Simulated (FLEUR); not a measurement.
# EuHCl: parallel and opposed starts

A self-consistent run ends on one state, which hangs on the start. Several orders of EuHCl are started in FLEUR and their energies compared.

Calculated with FLEUR MaX-R8.1; PBE with U = 6 eV on Eu f; all-electron FLAPW, Dirac cores, scalar-relativistic bands.

### 1. Starting point

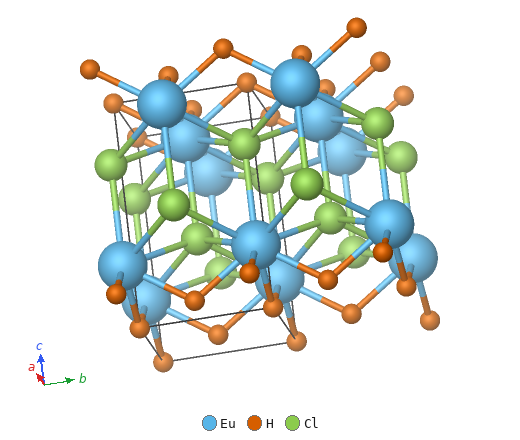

The cell as given, from a free direction (europium blue, hydrogen orange, chlorine green). 2×2×1 cells are drawn. Some periodic images of atoms are drawn too.

Structure file:

```xyz
6
Lattice="4.0190 0.0000 0.0000 0.0000 4.0190 0.0000 0.0000 0.0000 6.9300" Properties=species:S:1:pos:R:3 pbc="T T T"
Eu    0.0000    2.0095    5.5339
Eu    2.0095    0.0000    1.3961
H     0.0000    0.0000    0.0000
H     2.0095    2.0095    0.0000
Cl    0.0000    2.0095    2.4293
Cl    2.0095    0.0000    4.5007
```

The cell comes from a database of computed structures and need not be the stable phase.

### 2. Order 1, typed as ferro ++

The parallel start comes first: it shows whether parallel moments hold. A Hubbard U acts on the open shell, since semilocal functionals spread its electrons too much.

The file n_mmp_mat seeds the f occupations with whole cubic orbitals by Hund's first rule, so that the U acts from the first pass. inpgen writes inp.xml from crystal.txt; cutoffs, mixing, functional, smearing and local orbitals are then set in the file. The k list default-1 (kpts.xml, not shown) is a Γ-centred 6×6×6 mesh; where the ranks do not divide the number of points, some are split in two of half the weight.

Input file inp.xml:

```
<?xml version="1.0" encoding="UTF-8" standalone="no"?>
<fleurInput fleurInputVersion="0.39">
   <comment>
      EuHCl
   </comment>
   <calculationSetup>
      <cutoffs Kmax="3.6" Gmax="10.8" GmaxXC="10.8" numbands="0"/>
      <scfLoop itmax="130" minDistance="0.0001" maxIterBroyd="15" imix="Anderson" alpha="0.05" precondParam="0.0" spinf="2.0" sdNocoIR="T"/>
      <coreElectrons ctail="T" frcor="F" kcrel="0" coretail_lmax="0"/>
      <xcFunctional name="pbe" relativisticCorrections="F"/>
      <magnetism jspins="2"/>
      <soc l_soc="F" theta="0.0" phi="0.0" spav="F"/>
      <expertModes spex="0" secvar="F"/>
      <geometryOptimization l_f="F" forcealpha="1.0" forcemix="BFGS" epsdisp="0.00001" epsforce="0.00001"/>
      <ldaU l_linMix="F" mixParam="0.05" spinf="1.0"/>
   </calculationSetup>
   <cell>
      <bzIntegration valenceElectrons="50.0" mode="hist" fermiSmearingEnergy="0.00293995">
         <kPointListSelection listName="default-1"/>
         <xi:include xmlns:xi="http://www.w3.org/2001/XInclude" href="kpts.xml"> </xi:include>
      </bzIntegration>
      <xi:include xmlns:xi="http://www.w3.org/2001/XInclude" href="sym.xml"> </xi:include>
      <bulkLattice scale="1.0">
         <bravaisMatrix>
            <row-1>    7.5947650562788231     0.0000000000000000     0.0000000000000000</row-1>
            <row-2>    0.0000000000000000     7.5947650562788231     0.0000000000000000</row-2>
            <row-3>    0.0000000000000000     0.0000000000000000    13.0957792722781985</row-3>
         </bravaisMatrix>
      </bulkLattice>
   </cell>
   <atomSpecies>
      <species name="Europium (7.001" element="Eu" atomicNumber="63">
         <mtSphere radius="2.8" gridPoints="925" logIncrement="0.014"/>
         <atomicCutoffs lmax="10" lnonsphr="8"/>
         <electronConfig flipSpins="F">
            <coreConfig>(1s1/2) (2s1/2) (2p1/2) (2p3/2) (3s1/2) (3p1/2) (3p3/2) (4s1/2) (3d3/2) (3d5/2) (4p1/2) (4p3/2) (4d3/2) (4d5/2)</coreConfig>
            <valenceConfig>(5s1/2) (5p1/2) (5p3/2) (6s1/2) (4f5/2) (4f7/2)</valenceConfig>
            <stateOccupation state="(4f5/2)" spinUp="3.0" spinDown="0.0"/>
            <stateOccupation state="(4f7/2)" spinUp="4.0" spinDown="0.0"/>
         </electronConfig>
         <energyParameters s="6" p="6" d="5" f="4"/>
         <ldaU l="3" U="6.0" J="0.0" l_amf="F"/>
         <lo type="SCLO" l="0" n="5" eDeriv="0"/>
         <lo type="SCLO" l="1" n="5" eDeriv="0"/>
      </species>
      <species name="Hydrogen (H)" element="H" atomicNumber="1">
         <mtSphere radius="1.37" gridPoints="453" logIncrement="0.019"/>
         <atomicCutoffs lmax="6" lnonsphr="4"/>
         <electronConfig flipSpins="F">
            <coreConfig></coreConfig>
            <valenceConfig>(1s1/2)</valenceConfig>
            <stateOccupation state="(1s1/2)" spinUp="0.500000" spinDown="0.500000"/>
         </electronConfig>
         <energyParameters s="1" p="2" d="3" f="4"/>
      </species>
      <species name="Chlorine (Cl)" element="Cl" atomicNumber="17">
         <mtSphere radius="2.77" gridPoints="915" logIncrement="0.013"/>
         <atomicCutoffs lmax="10" lnonsphr="8"/>
         <electronConfig flipSpins="F">
            <coreConfig>(1s1/2) (2s1/2) (2p1/2) (2p3/2)</coreConfig>
            <valenceConfig>(3s1/2) (3p1/2) (3p3/2)</valenceConfig>
            <stateOccupation state="(3p1/2)" spinUp="0.833333" spinDown="0.833333"/>
            <stateOccupation state="(3p3/2)" spinUp="1.666667" spinDown="1.666667"/>
         </electronConfig>
         <energyParameters s="3" p="3" d="3" f="4"/>
      </species>
   </atomSpecies>
   <atomGroups>
      <atomGroup species="Europium (7.001">
         <relPos label="                   1">-1.000/4.000 1.000/4.000 -.2014565000</relPos>
         <relPos label="                   2">1.000/4.000 -1.000/4.000 .2014565000</relPos>
         <force calculate="T" relaxXYZ="TTT"/>
      </atomGroup>
      <atomGroup species="Hydrogen (H)">
         <relPos label="                   3">-1.000/4.000 -1.000/4.000 .0000000000</relPos>
         <relPos label="                   4">1.000/4.000 1.000/4.000 .0000000000</relPos>
         <force calculate="T" relaxXYZ="TTT"/>
      </atomGroup>
      <atomGroup species="Chlorine (Cl)">
         <relPos label="                   5">-1.000/4.000 1.000/4.000 .3505512700</relPos>
         <relPos label="                   6">1.000/4.000 -1.000/4.000 -.3505512700</relPos>
         <force calculate="T" relaxXYZ="TTT"/>
      </atomGroup>
   </atomGroups>
   <output dos="F" band="F" slice="F">
      <bandDOS minEnergy="-.5*Htr" maxEnergy="0.5*Htr" sigma="0.015" storeEVData="T"/>
      <plotting iplot="0" polar="F">
         <plot TwoD="T" vec1="  1.0  0.0  0.0" vec2="  0.0  1.0  0.0" vec3="  0.0  0.0  1.0" zero="  0.0  0.0  0.0" file="plot"/>
      </plotting>
      <moessbauerParams electricFieldGradient="F" isomerShift="F" coreHyperfine="F" valenceHyperfine="F"/>
   </output>
</fleurInput>
```

Input file crystal.txt:

```
EuHCl
&input film=F cartesian=F /
4.01897659000  0.00000000000  0.00000000000
0.00000000000  4.01897659000  0.00000000000
0.00000000000  0.00000000000  6.92998795000
1.8897261246
1.0 1.0 1.0

6
63 0.00000000000  0.50000000000  0.79854350000 : 7.001
63 0.50000000000  0.00000000000  0.20145650000 : 7.001
1 0.00000000000  0.00000000000  0.00000000000
1 0.50000000000  0.50000000000  0.00000000000
17 0.00000000000  0.50000000000  0.35055127000
17 0.50000000000  0.00000000000  0.64944873000

&kpt div1=6 div2=6 div3=6 gamma=T /
```

The run is started by

```console
> OMP_NUM_THREADS=1 inpgen -f crystal.txt > inpgen.log  # inp.xml is then edited as shown
> OMP_NUM_THREADS=1 mpirun -n 4 fleur_MPI > fleur.log
```

What it wrote:

```text
Welcome to FLEUR        (www.flapw.de)
      MaX-Release 8.1          (www.max-centre.eu)

 ========== k-point set info ==========
 Selected k-point list: default-1
 k-point list type: mesh
 6 x 6 x 6
 Number of k points: 40

 ------------Calculation Setup---------------------------
 Number of MPI-tasks      :            4
 Number of PE/node        :            4
 Number of OMP-threads    :            1
 k-points in parallel     :            4
 pe's per k-point         :            1
 No of k-point loops      :           10
 Eigenvalue solver        :       lapack
 Number of basis functions:          647
 Approximate size of matrices (H+S) per k-point:         0.006 GB
 --------------------------------------------------------
Nuclear radius smaller than smallest radial mesh point for atom type 2 -- skipping its core isomer shift
 Iteration:     1   Distance:       7.88051164 me/bohr^3
Nuclear radius smaller than smallest radial mesh point for atom type 2 -- skipping its core isomer shift
 Iteration:     2   Distance:       7.18351595 me/bohr^3
Nuclear radius smaller than smallest radial mesh point for atom type 2 -- skipping its core isomer shift
 Iteration:     3   Distance:       3.44742512 me/bohr^3
Nuclear radius smaller than smallest radial mesh point for atom type 2 -- skipping its core isomer shift
 Iteration:     4   Distance:       2.09839691 me/bohr^3
Nuclear radius smaller than smallest radial mesh point for atom type 2 -- skipping its core isomer shift
 Iteration:     5   Distance:       1.06907705 me/bohr^3
Nuclear radius smaller than smallest radial mesh point for atom type 2 -- skipping its core isomer shift
 Iteration:     6   Distance:       0.44650394 me/bohr^3
Nuclear radius smaller than smallest radial mesh point for atom type 2 -- skipping its core isomer shift
 Iteration:     7   Distance:       0.33163233 me/bohr^3
Nuclear radius smaller than smallest radial mesh point for atom type 2 -- skipping its core isomer shift
 Iteration:     8   Distance:       0.07373255 me/bohr^3
Nuclear radius smaller than smallest radial mesh point for atom type 2 -- skipping its core isomer shift
 Iteration:     9   Distance:       0.04562801 me/bohr^3
Nuclear radius smaller than smallest radial mesh point for atom type 2 -- skipping its core isomer shift
 Iteration:    10   Distance:       0.01307018 me/bohr^3
Nuclear radius smaller than smallest radial mesh point for atom type 2 -- skipping its core isomer shift
 Iteration:    11   Distance:       0.00965794 me/bohr^3
Nuclear radius smaller than smallest radial mesh point for atom type 2 -- skipping its core isomer shift
 Iteration:    12   Distance:       0.00428744 me/bohr^3
Nuclear radius smaller than smallest radial mesh point for atom type 2 -- skipping its core isomer shift
 Iteration:    13   Distance:       0.00186643 me/bohr^3
Nuclear radius smaller than smallest radial mesh point for atom type 2 -- skipping its core isomer shift
 Iteration:    14   Distance:       0.00078250 me/bohr^3
Nuclear radius smaller than smallest radial mesh point for atom type 2 -- skipping its core isomer shift
 Iteration:    15   Distance:       0.00078678 me/bohr^3
Nuclear radius smaller than smallest radial mesh point for atom type 2 -- skipping its core isomer shift
 Iteration:    16   Distance:       0.00072148 me/bohr^3
Nuclear radius smaller than smallest radial mesh point for atom type 2 -- skipping its core isomer shift
 Iteration:    17   Distance:       0.00024744 me/bohr^3
Nuclear radius smaller than smallest radial mesh point for atom type 2 -- skipping its core isomer shift
 Iteration:    18   Distance:       0.00010356 me/bohr^3
Nuclear radius smaller than smallest radial mesh point for atom type 2 -- skipping its core isomer shift
 Iteration:    19   Distance:       0.00004185 me/bohr^3

 ********************************************************************
 Run finished successfully
 Stop message:
   all done
 ********************************************************************

--- out.xml (last complete iteration) ---
<iteration numberForCurrentRun="   19" overallNumber="   19">
         [... left out ...]
         <bandgap value="2.1525152088" units="eV"/>
         <sumValenceSingleParticleEnergies value="-7.5694312937" units="Htr"/>
         <FermiEnergy value="0.1928549716" units="Htr"/>
         <valenceDensity>
            <mtCharges spin="1">
               <mtCharge atomType="1" total="11.0429148" s="1.0367492" p="2.9321662" d="0.1697669" f="6.9010883"/>
               <mtCharge atomType="2" total="0.3750773" s="0.3704880" p="0.0038501" d="0.0006368" f="0.0000905"/>
               <mtCharge atomType="3" total="3.4506476" s="0.9541328" p="2.4629377" d="0.0249019" f="0.0059130"/>
            </mtCharges>
            <mtCharges spin="2">
               <mtCharge atomType="1" total="4.0953773" s="1.0299545" p="2.9043972" d="0.1388576" f="0.0189457"/>
               <mtCharge atomType="2" total="0.3934238" s="0.3903988" p="0.0025363" d="0.0004262" f="0.0000562"/>
               <mtCharge atomType="3" total="3.4672536" s="0.9551403" p="2.4891996" d="0.0171339" f="0.0041472"/>
            </mtCharges>
            <spinDependentCharge spin="1" total="32.0000000" interstitial="2.2627207" mtSpheres="29.7372793"/>
            <spinDependentCharge spin="2" total="18.0000000" interstitial="2.0878907" mtSpheres="15.9121093"/>
            <totalCharge value="50.0000000000"/>
         </valenceDensity>
         [... left out ...]
         <allElectronCharges>
            <spinDependentCharge spin="1" total="88.0000000" interstitial="2.2627386" mtSpheres="85.7372614"/>
            <spinDependentCharge spin="2" total="74.0000000" interstitial="2.0879126" mtSpheres="71.9120874"/>
            <totalCharge value="161.9999999751"/>
         </allElectronCharges>
         <magneticMomentsInMTSpheres units="muBohr">
            <globalMagMoment atomType="1" vec="0.00000   0.00000   6.94754"/>
            <localMagMoment atomType="1" vec="0.00000   0.00000   6.94754"/>
            <globalMagMoment atomType="2" vec="0.00000   0.00000  -0.01835"/>
            <localMagMoment atomType="2" vec="0.00000   0.00000  -0.01835"/>
            <globalMagMoment atomType="3" vec="0.00000   0.00000  -0.01661"/>
            <localMagMoment atomType="3" vec="0.00000   0.00000  -0.01661"/>
         </magneticMomentsInMTSpheres>
         <moessbauerParams unitsHFF="kG" unitsIS="e/bohr^3" unitsEFG="Htr/bohr^2">
         </moessbauerParams>
         <totalEnergy value="   -22629.4524598215" units="Htr">
            <sumOfEigenvalues value="   -13870.8268816327">
               <coreElectrons value="-13863.2574503390"/>
               <valenceElectrons value="-7.5694312937"/>
            </sumOfEigenvalues>
            <densityCoulombPotentialIntegral value="-37690.0180278740"/>
            <densityEffectivePotentialIntegral value="-38401.1929231519"/>
            <chargeDenXCDenIntegral value="-544.7446523503"/>
            <FockExchangeEnergyValence value="0.0000000000"/>
            <FockExchangeEnergyCore value="0.0000000000"/>
            <atomTypeDependentContributions atomType="1">
               <electronNucleiInteractionDifferentMTs value="26608.4037930007"/>
               <MadelungTerm value="-53.5781907095"/>
            </atomTypeDependentContributions>
            <atomTypeDependentContributions atomType="2">
               <electronNucleiInteractionDifferentMTs value="1.0837512309"/>
               <MadelungTerm value="-0.4503776335"/>
            </atomTypeDependentContributions>
            <atomTypeDependentContributions atomType="3">
               <electronNucleiInteractionDifferentMTs value="1102.6329631303"/>
               <MadelungTerm value="-5.4159421686"/>
            </atomTypeDependentContributions>
            <dftUCorrection value="-1.5001828202"/>
            <tkbTimesEntropy value="0.0000000000"/>
            <freeEnergy value="-22629.4524598215"/>
            <extrapolationTo0K value="-22629.4524598215"/>
         </totalEnergy>
         <ldaUDensityMatrix>
            <densityMatrixFor spin="1" atomType="1" uIndex="1" l="3" U="6.00000000" J="0.00000000">
               (+0.98531,+0.00000) (+0.00000,+0.00000) (+0.00000,+0.00000) (+0.00000,+0.00000) (-0.00202,+0.00000) (+0.00000,+0.00000) (+0.00000,+0.00000)
               (+0.00000,+0.00000) (+0.98549,+0.00000) (+0.00000,+0.00000) (+0.00000,+0.00000) (+0.00000,+0.00000) (+0.00152,+0.00000) (+0.00000,+0.00000)
               (+0.00000,+0.00000) (+0.00000,+0.00000) (+0.98521,+0.00000) (+0.00000,+0.00000) (+0.00000,+0.00000) (+0.00000,+0.00000) (-0.00202,+0.00000)
               (+0.00000,+0.00000) (+0.00000,+0.00000) (+0.00000,+0.00000) (+0.98908,+0.00000) (+0.00000,+0.00000) (+0.00000,+0.00000) (+0.00000,+0.00000)
               (-0.00202,+0.00000) (+0.00000,+0.00000) (+0.00000,+0.00000) (+0.00000,+0.00000) (+0.98521,+0.00000) (+0.00000,+0.00000) (+0.00000,+0.00000)
               (+0.00000,+0.00000) (+0.00152,+0.00000) (+0.00000,+0.00000) (+0.00000,+0.00000) (+0.00000,+0.00000) (+0.98549,+0.00000) (+0.00000,+0.00000)
               (+0.00000,+0.00000) (+0.00000,+0.00000) (-0.00202,+0.00000) (+0.00000,+0.00000) (+0.00000,+0.00000) (+0.00000,+0.00000) (+0.98531,+0.00000)
            </densityMatrixFor>
            <densityMatrixFor spin="2" atomType="1" uIndex="1" l="3" U="6.00000000" J="0.00000000">
               (+0.00266,+0.00000) (+0.00000,+0.00000) (+0.00000,+0.00000) (+0.00000,+0.00000) (-0.00119,+0.00000) (+0.00000,+0.00000) (+0.00000,+0.00000)
               (+0.00000,+0.00000) (+0.00357,+0.00000) (+0.00000,+0.00000) (+0.00000,+0.00000) (+0.00000,+0.00000) (+0.00131,+0.00000) (+0.00000,+0.00000)
               (+0.00000,+0.00000) (+0.00000,+0.00000) (+0.00124,+0.00000) (+0.00000,+0.00000) (+0.00000,+0.00000) (+0.00000,+0.00000) (-0.00119,+0.00000)
               (+0.00000,+0.00000) (+0.00000,+0.00000) (+0.00000,+0.00000) (+0.00399,+0.00000) (+0.00000,+0.00000) (+0.00000,+0.00000) (+0.00000,+0.00000)
               (-0.00119,+0.00000) (+0.00000,+0.00000) (+0.00000,+0.00000) (+0.00000,+0.00000) (+0.00124,+0.00000) (+0.00000,+0.00000) (+0.00000,+0.00000)
               (+0.00000,+0.00000) (+0.00131,+0.00000) (+0.00000,+0.00000) (+0.00000,+0.00000) (+0.00000,+0.00000) (+0.00357,+0.00000) (+0.00000,+0.00000)
               (+0.00000,+0.00000) (+0.00000,+0.00000) (-0.00119,+0.00000) (+0.00000,+0.00000) (+0.00000,+0.00000) (+0.00000,+0.00000) (+0.00266,+0.00000)
            </densityMatrixFor>
         </ldaUDensityMatrix>
         <ldaUDensityMatrixConvergence>
            <distance spin="1" distance="0.000000"/>
            <distance spin="2" distance="0.000000"/>
         </ldaUDensityMatrixConvergence>
         <densityConvergence units="me/bohr^3">
            <chargeDensity spin="1" distance="0.0000224510"/>
            <chargeDensity spin="2" distance="0.0000352666"/>
            <overallChargeDensity distance="0.0000417638"/>
            <spinDensity distance="0.0000418491"/>
         </densityConvergence>
      </iteration>
```

The job ended after 58 s (4 MPI ranks of Intel Xeon Platinum 8488C (Sapphire Rapids), shared host; peak memory 0.39 GiB).

Spin moment in the muffin-tin sphere by atom:

```
atom  spin moment in the muffin-tin sphere (μB)
 Eu1                                       6.95
 Eu2                                       6.95
  H3                                      -0.02
  H4                                      -0.02
 Cl5                                      -0.02
 Cl6                                      -0.02
```

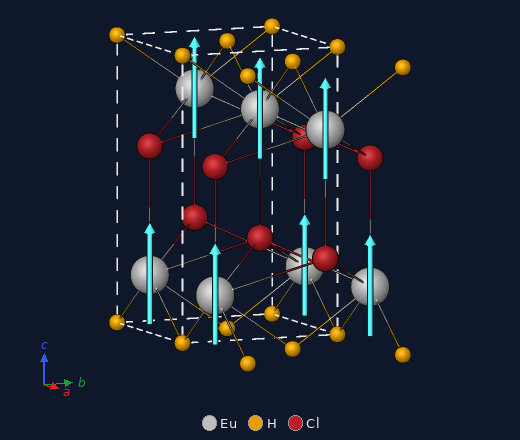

Spin moment in the muffin-tin sphere as arrows, the longest 6.95 μB. Up and down stand for the sign. Arrows give size and sign along the axis of quantisation, drawn up and down the page. 2×1×1 cells are drawn. Some periodic images of atoms are drawn too.

Read from the output:

* free energy: -615778.7714 eV
* program's band gap on this mesh (in a metal only a level spacing): 2.153 eV
* magnetization: 14 μB
* final state: ferromagnetic

After 19 cycles the largest moment stands at 6.95 μB.

(Part 1 of 4 ends here.)

[Logs and program files are shortened in this print: banners, set-up blocks, solver, clock and traceback lines can be left out without a mark of their own.]

[Logs are printed without paths, hosts, clocks, repeated set-up lines and the standing remarks that a program may print on its own settings, such as how far it seeks lower states.]

[Hosts, paths, dates, database ids (printed as entryN), source tags and the programs' standing remarks are cut or masked in the printed files.]

[Where a cell is said to come from a database of computed structures, the database is the Materials Project.]
